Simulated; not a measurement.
# CH6B2ClN: a spread of methods and bases, part 2 of 2

Gaussian basis; the settings change from run to run.

## 8. HF/aug-cc-pVTZ

Options: density fitting with def2-universal-jkfit.

The input, in.yaml:

```yaml
crystal:
  periodic: [false, false, false]
  atoms:
    - {symbol: B, position_ang: [1.250997, 0.503586, 1.130999]}
    - {symbol: C, position_ang: [0.303236, -0.583569, 0.601880]}
    - {symbol: Cl, position_ang: [-0.632242, -1.488631, 1.843766]}
    - {symbol: B, position_ang: [-0.786509, 0.177245, -0.288848]}
    - {symbol: N, position_ang: [-0.824599, -0.003713, -1.660965]}
    - {symbol: H, position_ang: [1.157329, 0.951731, 2.232649]}
    - {symbol: H, position_ang: [2.055064, 0.953892, 0.364582]}
    - {symbol: H, position_ang: [0.815073, -1.325370, -0.017164]}
    - {symbol: H, position_ang: [-1.574191, 0.913894, 0.225286]}
    - {symbol: H, position_ang: [-1.501013, 0.453856, -2.247966]}
    - {symbol: H, position_ang: [-0.197645, -0.609922, -2.163520]}
basis:
  gaussian: {orbitals: aug-cc-pVTZ, fitting: {mean_field: def2-universal-jkfit}}
hamiltonian: {xc: {name: HF}}
output: {forces: true}
```

Run with:

```console
> dft run in.yaml --threads 4 --pin off --events-out ev --progress --plain --max-ram 10444MiB
```

Log:

```text
Functional definition: HF
  name "HF"
  cite "Fock, Z. Phys. 61, 126 (1930) doi:10.1007/BF01340294"
  parent pbe
  exchange = exact_x
  correlation = 0
538 factors; integrals over basis functions are off by at most 9.7e-1 eV
mean field evaluation 1: about -16452.9298 eV, gradient 4.0e1 eV
mean field evaluation 2: about -16456.1178 eV, gradient 1.9e1 eV
mean field evaluation 4: about -16456.9444 eV, gradient 6.7e-1 eV
mean field -16456.94698654 eV, -604.7816468362 hartree, gradient 2.2e-5 eV, S^2 0.000000; 0 other end points of the search recorded, 0 dependent functions left out
the calculation of the forces begins
reference -16456.94698654 eV, -604.7816468362 hartree; 23, 23 occupied and 349, 349 virtual orbitals, 538 factors
Total energy: -16456.94698654 eV, -604.7816468362 hartree
Atom 0 at     1.250997     0.503586     1.130999 Å, force     0.511198     0.368485     0.398493 eV/Å
Atom 1 at     0.303236    -0.583569     0.601880 Å, force    -0.033966    -0.372747    -0.628763 eV/Å
Atom 2 at    -0.632242    -1.488631     1.843766 Å, force    -0.040484    -0.187375     0.267335 eV/Å
Atom 3 at    -0.786509     0.177245    -0.288848 Å, force    -0.279781     0.053282    -0.132883 eV/Å
Atom 4 at    -0.824599    -0.003713    -1.660965 Å, force    -0.061054    -0.066465    -0.829634 eV/Å
Atom 5 at     1.157329     0.951731     2.232649 Å, force     0.046773    -0.045543    -0.176548 eV/Å
Atom 6 at     2.055064     0.953892     0.364582 Å, force    -0.108796    -0.041499     0.126010 eV/Å
Atom 7 at     0.815073    -1.325370    -0.017164 Å, force    -0.168122     0.258855     0.309531 eV/Å
Atom 8 at    -1.574191     0.913894     0.225286 Å, force     0.116263    -0.070923    -0.057726 eV/Å
Atom 9 at    -1.501013     0.453856    -2.247966 Å, force     0.478968    -0.316963     0.385392 eV/Å
Atom 10 at    -0.197645    -0.609922    -2.163520 Å, force    -0.460999     0.420893     0.338794 eV/Å
Dipole moment:     0.148997     0.124277    -0.683835 e Å
```

Run time: 1.4 s. Hardware: 4 threads of Intel Xeon 6975P-C, shared host; peak memory 0.68 GiB.

Largest force 0.835 eV/Å, dipole 3.41 D.

## 9. CAM-B3LYP/6-31G*

This run has the search for lower states set to off.

in.yaml: that of step 8 with these lines changed.

```diff
@@ -15,4 +15,5 @@
 basis:
-  gaussian: {orbitals: aug-cc-pVTZ, fitting: {mean_field: def2-universal-jkfit}}
-hamiltonian: {xc: {name: HF}}
+  gaussian: {orbitals: "6-31G*"}
+hamiltonian: {xc: {name: CAM-B3LYP}}
+scf: {lower_state_search: off}
 output: {forces: true}
```

Launched as before.

Log:

```text
Functional definition: CAM-B3LYP
  name "CAM-B3LYP"
  cite "Yanai, Tew & Handy, Chem. Phys. Lett. 393, 51 (2004) doi:10.1016/j.cplett.2004.06.011"
  cite "Iikura, Tsuneda, Yanai & Hirao, J. Chem. Phys. 115, 3540 (2001) doi:10.1063/1.1383587"
  cite "Becke, Phys. Rev. A 38, 3098 (1988) doi:10.1103/PhysRevA.38.3098"
  cite "Lee, Yang & Parr, Phys. Rev. B 37, 785 (1988) doi:10.1103/PhysRevB.37.785"
  cite "Vosko, Wilk & Nusair, Can. J. Phys. 58, 1200 (1980) doi:10.1139/p80-159"
  parameter alpha = 0.19
  parameter beta = 0.46
  parameter omega = 0.33/bohr
  parameter ac = 0.81
  # Exact exchange under (alpha + beta erf(omega r))/r, Becke's under what is left of 1/r.
  exchange = (1 - alpha - beta)*b88_x + beta*b88_x_sr(omega) + alpha*exact_x + beta*exact_x_lr(omega)
  correlation = (1 - ac)*vwn5_c + ac*lyp_c
these checks for a lower state are left out or cut short: stability, starts, cluster_reference, orbital_swaps, neighbouring_geometries, increment
920 factors; integrals over basis functions are off by at most 8.6e-4 eV
319 factors; integrals over basis functions are off by at most 6.2e-6 eV
mean field evaluation 1: about -16493.9056 eV, gradient 4.4e1 eV
mean field evaluation 2: about -16493.7166 eV, gradient 4.6e1 eV
mean field evaluation 4: about -16497.8904 eV, gradient 1.5e0 eV
mean field evaluation 8: about -16498.0756 eV, gradient 6.2e-2 eV
mean field evaluation 16: about -16498.0757 eV, gradient 7.4e-6 eV
mean field -16498.07566216 eV, -606.2930977872 hartree, gradient 7.4e-6 eV, S^2 0.000000; 0 other end points of the search recorded, 0 dependent functions left out
the calculation of the forces begins
reference -16498.07578173 eV, -606.2931021812 hartree; 23, 23 occupied and 68, 68 virtual orbitals, 920 factors
Total energy: -16498.07578173 eV, -606.2931021812 hartree
Atom 0 at     1.250997     0.503586     1.130999 Å, force     0.117007     0.098130     0.050242 eV/Å
Atom 1 at     0.303236    -0.583569     0.601880 Å, force     0.041353     0.044235    -0.263196 eV/Å
Atom 2 at    -0.632242    -1.488631     1.843766 Å, force    -0.159683    -0.214073     0.312679 eV/Å
Atom 3 at    -0.786509     0.177245    -0.288848 Å, force    -0.040924     0.091149     0.061128 eV/Å
Atom 4 at    -0.824599    -0.003713    -1.660965 Å, force     0.010998     0.026190     0.090759 eV/Å
Atom 5 at     1.157329     0.951731     2.232649 Å, force     0.011906     0.002924    -0.030271 eV/Å
Atom 6 at     2.055064     0.953892     0.364582 Å, force    -0.013884     0.001713     0.038815 eV/Å
Atom 7 at     0.815073    -1.325370    -0.017164 Å, force     0.034048    -0.000928    -0.017441 eV/Å
Atom 8 at    -1.574191     0.913894     0.225286 Å, force     0.013969    -0.015386    -0.028661 eV/Å
Atom 9 at    -1.501013     0.453856    -2.247966 Å, force    -0.128825     0.086238    -0.109668 eV/Å
Atom 10 at    -0.197645    -0.609922    -2.163520 Å, force     0.114036    -0.120192    -0.104386 eV/Å
Dipole moment:     0.105205     0.089339    -0.773462 e Å
Checks for a lower state left out: stability, starts, cluster_reference, orbital_swaps, neighbouring_geometries, increment
```

Wall time 0.65 s (4 threads of Intel Xeon 6975P-C, shared host).

Largest force 0.411 eV/Å, dipole 3.77 D.

## 10. BHLYP/def2-TZVPP

This run has D3(BJ) dispersion.

in.yaml: that of step 9 with these lines changed.

```diff
@@ -15,5 +15,3 @@
 basis:
-  gaussian: {orbitals: "6-31G*"}
-hamiltonian: {xc: {name: CAM-B3LYP}}
-scf: {lower_state_search: off}
-output: {forces: true}
+  gaussian: {orbitals: def2-TZVPP}
+hamiltonian: {xc: {name: BHLYP}, dispersion: d3bj}
```

Launched as before.

Log:

```text
Functional definition: BHLYP
  name "BHLYP"
  cite "Becke, J. Chem. Phys. 98, 1372 (1993) doi:10.1063/1.464304"
  cite "Becke, Phys. Rev. A 38, 3098 (1988) doi:10.1103/PhysRevA.38.3098"
  cite "Lee, Yang & Parr, Phys. Rev. B 37, 785 (1988) doi:10.1103/PhysRevB.37.785"
  parameter a = 0.5
  exchange = (1 - a)*b88_x + a*exact_x
  correlation = lyp_c
1506 factors; their error is unknown
mean field evaluation 1: about -16494.4541 eV, gradient 5.4e1 eV
mean field evaluation 2: about -16494.4595 eV, gradient 5.3e1 eV
mean field evaluation 4: about -16500.3786 eV, gradient 1.4e0 eV
mean field evaluation 8: about -16500.3841 eV, gradient 2.5e-2 eV
mean field evaluation 16: about -16500.4636 eV, gradient 4.1e-5 eV
mean field -16500.46359239 eV, -606.3808526043 hartree, gradient 4.1e-5 eV, S^2 0.000000; 0 other end points of the search recorded, 0 dependent functions left out
reference -16500.46378528 eV, -606.3808596931 hartree; 23, 23 occupied and 227, 227 virtual orbitals, 1506 factors
Total energy: -16500.78245224 eV, -606.3925704879 hartree
```

Wall time 1.2 s (4 threads of Intel Xeon 6975P-C, shared host).

## 11. The runs in one table

```csv
level,charge,multiplicity,geometry,functions,energy (eV),time
r2SCAN/def2-SVP,0,1,shaken,104,-16478.160,6.5 s
r2SCAN/def2-TZVPP,0,1,"relaxed, point charge",250,-16497.363,1.1 s
revPBE0/6-31++G**,0,1,relaxed,135,-16496.972,1.3 s
BHLYP/ANO-RCC-VTZP,0,1,shaken,238,-16540.889,2 min
SVWN5/6-31G,0,1,relaxed,61,-16419.715,0.4 s
B2GP-PLYP/cc-pVTZ-DK,1,2,shaken,238,-16521.153,13 s
HF/aug-cc-pVTZ,0,1,relaxed,372,-16456.947,1.4 s
CAM-B3LYP/6-31G*,0,1,relaxed,91,-16498.076,0.65 s
BHLYP/def2-TZVPP,0,1,relaxed,250,-16500.782,1.2 s
```

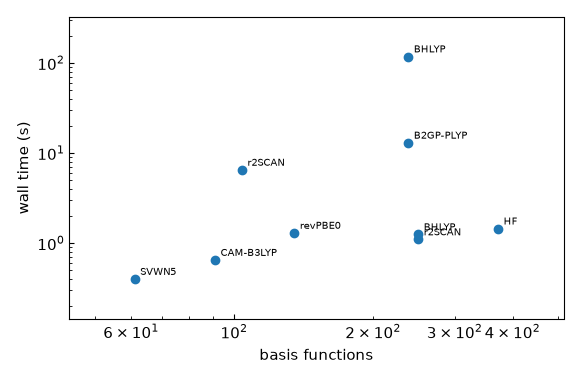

Wall time against the number of basis functions (shared host).

## 12. Results

This closing draws on all 2 parts.

| quantity | value |
| --- | --- |
| runs | 9 |
| quickest | SVWN5/6-31G, 0.4 s |
| slowest | BHLYP/ANO-RCC-VTZP, 2 min |
| spread of total energies, same state and geometry | 81.1 eV |
| dipole, same state and geometry | 3.41 to 4.15 D |

What this shows: BHLYP/ANO-RCC-VTZP took 295 times as long as SVWN5/6-31G. The jobs differ in tasks and options as well as level. Total energies at one charge and spin differ by 81 eV between levels, so only differences within one level mean anything. At the PBE0-D4/def2-TZVP geometry and in the same state, the sound runs without point charges leave forces up to 1.62 eV/Å (SVWN5/6-31G), against 23.4 eV/Å where the atoms were moved. At that geometry and state the dipole changes by 22 % between the lowest and highest value.
